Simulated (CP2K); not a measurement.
# C2H7N (dimethylamine) at PBE0/cc-pVDZ

What is the energy change on altering one bond length of C2H7N (dimethylamine) at PBE0/cc-pVDZ? 

Program for the calculation: CP2K 2026.2.

**What was measured.**

NIST CCCBDB quotes, for the gas: dipole moment 1.03 D.

The runs below are set against these values where they give the same quantity.

### 1 The molecule

The species is C2H7N (10 atoms), meant as a singlet with charge 0. SMILES: `CNC`. Geometry: relaxed at PBE0-D4/def2-TZVP.

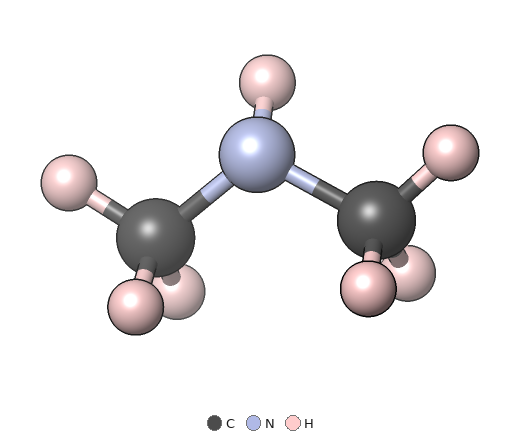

The structure, seen from a chosen angle (carbon dark grey, nitrogen light blue, hydrogen pink).

### 2 The energy at PBE0/cc-pVDZ

The input, calc.inp:

```
&global
  project_name calc
  run_type ENERGY
  print_level MEDIUM
&end global

&force_eval
  method QUICKSTEP
  &dft
    basis_set_file_name ./cc_pvdz.basis
    potential_file_name POTENTIAL
    charge 0
    multiplicity 1
    ! Quickstep
    &qs
      method GAPW
      eps_default 1.0E-10
    &end qs
    ! plane-wave cutoff in Ry
    &mgrid
      cutoff 280
      rel_cutoff 50
      ngrids 4
    &end mgrid
    &poisson
      periodic NONE
      poisson_solver MULTIPOLE
    &end poisson
    &scf
      scf_guess ATOMIC
      eps_scf 1.0E-07
      max_scf 150
      added_mos 3
      &diagonalization
        algorithm STANDARD
      &end diagonalization
      &mixing
        method DIRECT_P_MIXING
        alpha 0.4
      &end mixing
    &end scf
    ! exchange and correlation
    &xc
      &xc_functional
        &hyb_gga_xc_pbeh
        &end hyb_gga_xc_pbeh
      &end xc_functional
      &hf
        fraction 0.25
        &screening
          eps_schwarz 1.0E-10
          screen_on_initial_p F
        &end screening
        &interaction_potential
          potential_type COULOMB
        &end interaction_potential
        &memory
          max_memory 1050
        &end memory
      &end hf
    &end xc
    &print
      &moments
        periodic F
        reference COM
        max_moment 1
      &end moments
      &mo ON
        energies T
        occupation_numbers T
        ndigits 6
        &each
          qs_scf 0
        &end each
        add_last NUMERIC
      &end mo
      &lowdin ON
      &end lowdin
      &hirshfeld OFF
      &end hirshfeld
      &mo_molden ON
        ndigits 8
      &end mo_molden
    &end print
  &end dft
  &subsys
    ! vacuum box
    &cell
      abc [angstrom] 10.5 9.6 10.1
      periodic NONE
    &end cell
    &coord
      C     -0.856700     0.407300    -0.748800
      N     -0.459900    -0.174400     0.512500
      C      0.945800    -0.503900     0.558500
      H     -1.910600     0.690500    -0.714000
      H     -0.740700    -0.334800    -1.544500
      H     -0.268400     1.295100    -1.038900
      H     -0.689100     0.456900     1.268600
      H      1.158300    -1.294800    -0.167100
      H      1.207400    -0.885700     1.547500
      H      1.613700     0.343700     0.326200
    &end coord
    &topology
      &center_coordinates
      &end center_coordinates
    &end topology
    &kind C
      basis_set cc-pVDZ
      potential ALL
      lebedev_grid 194
      radial_grid 100
    &end kind
    &kind N
      basis_set cc-pVDZ
      potential ALL
      lebedev_grid 194
      radial_grid 100
    &end kind
    &kind H
      basis_set cc-pVDZ
      potential ALL
      lebedev_grid 194
      radial_grid 100
    &end kind
  &end subsys
&end force_eval
```

The run is started by

```console
$ OMP_NUM_THREADS=1 cp2k.psmp calc.inp > calc.out
```

What it wrote (excerpt; [...] marks lines left out):

```text
CP2K| version string:                                       CP2K version 2026.2
[...]
 GLOBAL| Method name                                                        CP2K
[...]
 GLOBAL| Run type                                                         ENERGY
[...]
 DFT| Spin restricted Kohn-Sham (RKS) calculation                            RKS
 DFT| Multiplicity                                                             1
[...]
 DFT| Charge                                                                   0
[...]
 FUNCTIONAL| HYB_GGA_XC_PBEH:
[...]
 QS| Method:                                                                GAPW
[...]
 QS| Density cutoff [a.u.]:                                                140.0
[...]
 QS| Relative density cutoff [a.u.]:                                        25.0
[...]
                             - Atoms:                                         10
[...]
                             - Spherical basis functions:                     77
[...]
 Number of electrons:                                                         26
[...]
     1 P_Mix/Diag. 0.40E+00    4.0     0.91841757      -135.5671639062 -1.36E+02
[...]
    15 DIIS/Diag.  0.41E-07    1.2     0.00000002      -134.9995206517 -1.71E-13
  *** SCF run converged in    15 steps ***
[...]
  Overlap energy of the core charge distribution:               0.00000472389816
  Self energy of the core charge distribution:               -115.89838769337275
  Core Hamiltonian energy:                                    -18.37478872594534
  Hartree energy:                                              43.96922074255829
  Exchange-correlation energy:                                 -6.82339964281197
  Hartree-Fock Exchange energy:                                -4.87071505356678
[...]
                     Mulliken Population Analysis
 #  Atom  Element  Kind  Atomic population                           Net charge
       1     C        1          6.007831                             -0.007831
       2     N        2          7.263734                             -0.263734
       3     C        1          6.007820                             -0.007820
       4     H        3          0.961841                              0.038159
       5     H        3          0.956424                              0.043576
       6     H        3          0.986192                              0.013808
       7     H        3          0.911456                              0.088544
       8     H        3          0.956409                              0.043591
       9     H        3          0.961946                              0.038054
      10     H        3          0.986349                              0.013651
 # Total charge                             26.000000                 -0.000000
[...]
  Dipole moment [Debye]
    X=  0.3000380E+00 Y=  0.8009779E+00 Z=  0.1419787E+00  Total=      0.8670330
 ENERGY| Total FORCE_EVAL ( QS ) energy [hartree]           -134.999520651660390
[...]
```

Wall time 22 s (1 thread of Arm Neoverse V1, shared host); peak memory 0.6 GiB.

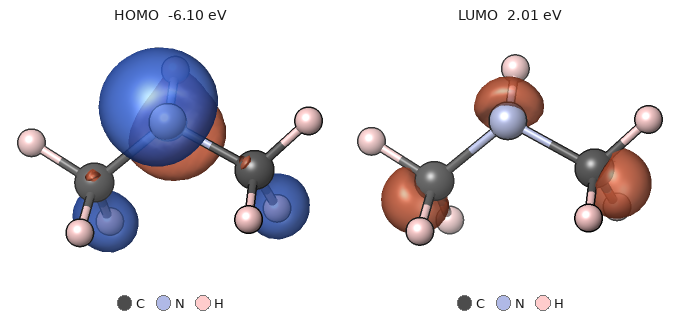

Frontier orbitals of this run, surfaces at ±0.2 Å^-3/2.

### 3 The distorted shape

The input, molecule.xyz:

```xyz
10

C     -1.190667    -0.016522    -0.632644
N     -0.793867    -0.598222     0.628656
C      0.611833    -0.927722     0.674656
H     -2.244567     0.266678    -0.597844
H     -1.074667    -0.758622    -1.428344
H     -0.602367     0.871278    -0.922744
H     -1.023067     0.033078     1.384756
H      0.824333    -1.718622    -0.050944
H      0.873433    -1.309522     1.663656
H      1.613700     0.343700     0.326200
```

The input, run.inp:

```
&GLOBAL
   PROJECT_NAME run
   RUN_TYPE ENERGY
   PRINT_LEVEL MEDIUM
&END GLOBAL

&FORCE_EVAL
   METHOD Quickstep
   &DFT
      BASIS_SET_FILE_NAME ./cc_pvdz.basis
      POTENTIAL_FILE_NAME POTENTIAL
      &QS
         METHOD GAPW
         EPS_DEFAULT 1.0E-10
      &END QS
      &MGRID
         CUTOFF 280
         REL_CUTOFF 50
         NGRIDS 4
      &END MGRID
      &POISSON
         PERIODIC NONE
         POISSON_SOLVER MULTIPOLE
      &END POISSON
      &SCF
         SCF_GUESS ATOMIC
         EPS_SCF 1.0E-07
         MAX_SCF 150
         ADDED_MOS 3
         &DIAGONALIZATION
            ALGORITHM STANDARD
         &END DIAGONALIZATION
         &MIXING
            METHOD DIRECT_P_MIXING
            ALPHA 0.4
         &END MIXING
      &END SCF
      &XC
         &XC_FUNCTIONAL
            &HYB_GGA_XC_PBEH
            &END HYB_GGA_XC_PBEH
         &END XC_FUNCTIONAL
         &HF
            FRACTION 0.25
            &SCREENING
               EPS_SCHWARZ 1.0E-10
            &END SCREENING
            &MEMORY
               MAX_MEMORY 1050
            &END MEMORY
         &END HF
      &END XC
      &PRINT
         &MOMENTS
            PERIODIC F
            REFERENCE COM
            MAX_MOMENT 1
         &END MOMENTS
         &MO ON
            ENERGIES T
            OCCUPATION_NUMBERS T
            NDIGITS 6
            &EACH
               QS_SCF 0
            &END EACH
            ADD_LAST NUMERIC
         &END MO
         &LOWDIN ON
         &END LOWDIN
         &HIRSHFELD OFF
         &END HIRSHFELD
      &END PRINT
   &END DFT
   &SUBSYS
      &CELL
         ABC 10.9 9.6 10.1
         PERIODIC NONE
      &END CELL
      &TOPOLOGY
         COORD_FILE_NAME molecule.xyz
         COORD_FILE_FORMAT XYZ
         &CENTER_COORDINATES
         &END CENTER_COORDINATES
      &END TOPOLOGY
      &KIND C
         BASIS_SET cc-pVDZ
         POTENTIAL ALL
         LEBEDEV_GRID 194
         RADIAL_GRID 100
      &END KIND
      &KIND N
         BASIS_SET cc-pVDZ
         POTENTIAL ALL
         LEBEDEV_GRID 194
         RADIAL_GRID 100
      &END KIND
      &KIND H
         BASIS_SET cc-pVDZ
         POTENTIAL ALL
         LEBEDEV_GRID 194
         RADIAL_GRID 100
      &END KIND
   &END SUBSYS
&END FORCE_EVAL
```

The run is started by

```console
$ OMP_NUM_THREADS=1 cp2k.psmp run.inp > run.out
```

What it wrote (excerpt; [...] marks lines left out):

```text
CP2K| version string:                                       CP2K version 2026.2
[...]
 GLOBAL| Method name                                                        CP2K
[...]
 GLOBAL| Run type                                                         ENERGY
[...]
 DFT| Spin restricted Kohn-Sham (RKS) calculation                            RKS
 DFT| Multiplicity                                                             1
[...]
 DFT| Charge                                                                   0
[...]
 FUNCTIONAL| HYB_GGA_XC_PBEH:
[...]
 QS| Method:                                                                GAPW
[...]
 QS| Density cutoff [a.u.]:                                                140.0
[...]
 QS| Relative density cutoff [a.u.]:                                        25.0
[...]
                             - Atoms:                                         10
[...]
                             - Spherical basis functions:                     77
[...]
 Number of electrons:                                                         26
[...]
     1 P_Mix/Diag. 0.40E+00    4.1     0.92038968      -135.3818461406 -1.35E+02
[...]
    16 DIIS/Diag.  0.22E-07    1.3     0.00000001      -134.9352858381 -1.14E-13
  *** SCF run converged in    16 steps ***
[...]
  Overlap energy of the core charge distribution:               0.00000411155406
  Self energy of the core charge distribution:               -115.89838769337275
  Core Hamiltonian energy:                                    -18.71335596319420
  Hartree energy:                                              44.25162315962452
  Exchange-correlation energy:                                 -6.71965878180592
  Hartree-Fock Exchange energy:                                -4.82974824283906
[...]
  Dipole moment [Debye]
    X= -0.8010527E+00 Y=  0.1475716E+00 Z=  0.2268139E+00  Total=      0.8455220
 ENERGY| Total FORCE_EVAL ( QS ) energy [hartree]           -134.935285838144097
[...]
```

Wall time 25 s (1 thread of Arm Neoverse V1, shared host); peak memory 0.65 GiB.

### 4 Outcome

At PBE0/cc-pVDZ:

```
                                                          quantity          value
                                         first shape: total energy  -134.99952 Eh
                                        first shape: dipole moment         0.87 D
                                          first shape: HOMO energy       -6.10 eV
                                          first shape: LUMO energy        2.01 eV
                                        first shape: HOMO–LUMO gap        8.11 eV
                                     distorted shape: total energy  -134.93529 Eh
                                    distorted shape: dipole moment         0.85 D
                                      distorted shape: HOMO energy       -6.38 eV
                                      distorted shape: LUMO energy        0.53 eV
                                    distorted shape: HOMO–LUMO gap        6.91 eV
energy change with the C3–H10 bond stretched from 1.104 to 1.656 Å       1.748 eV
```

**Reading.** With the C3–H10 bond stretched from 1.104 to 1.656 Å the energy rises by 1.75 eV (169 kJ/mol). The first shape isn't relaxed at this level, so the change isn't measured from a minimum. Experiment gives 1.03 D for the dipole moment (NIST CCCBDB), so the computed value is 0.16 D (16 %) too low.
